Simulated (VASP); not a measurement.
# Density of states of SnAs

SnAs (space group Fm3̄m, No. 225), a = 5.717 Å. Calculated in VASP with the PBEsol functional (10 × 10 × 10 k-points). The cell was relaxed with PBEsol. Zero is the Fermi level.

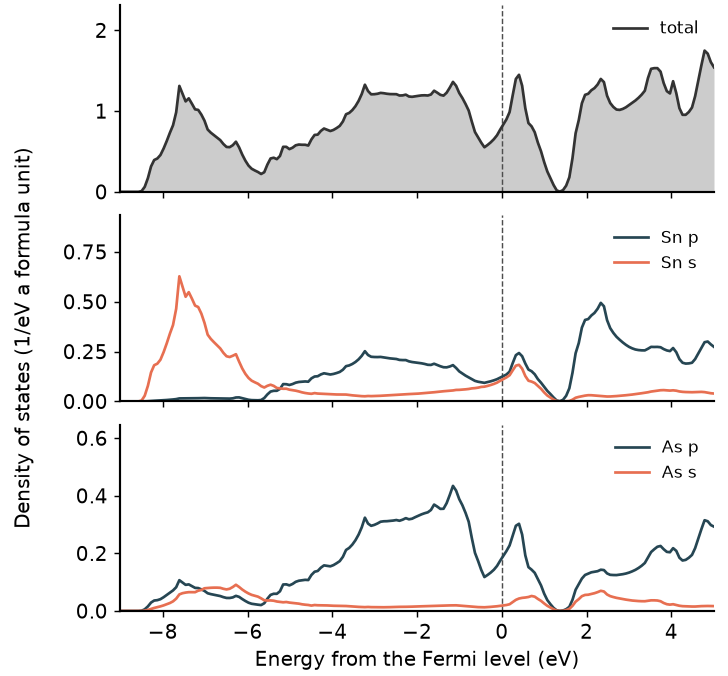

At the Fermi level there are 0.80 states per eV and formula unit. From about −8.5 eV up to zero the filled states follow one another without a break and hold 7 electrons a formula unit. The run's other 12 electrons a formula unit lie deeper. What lies between the atoms' spheres is in the total alone. The run leaves out spin–orbit coupling, which for Sn splits and shifts bands noticeably.

Measured cost: 13 s on 2 MPI ranks of Intel Xeon Platinum 8259CL at 2.50GHz (Skylake/Cascade Lake), shared host (VASP, SCF and DOS, PBEsol, SnAs, 2 atoms, k-mesh 10×10×10, cutoff 400 eV).
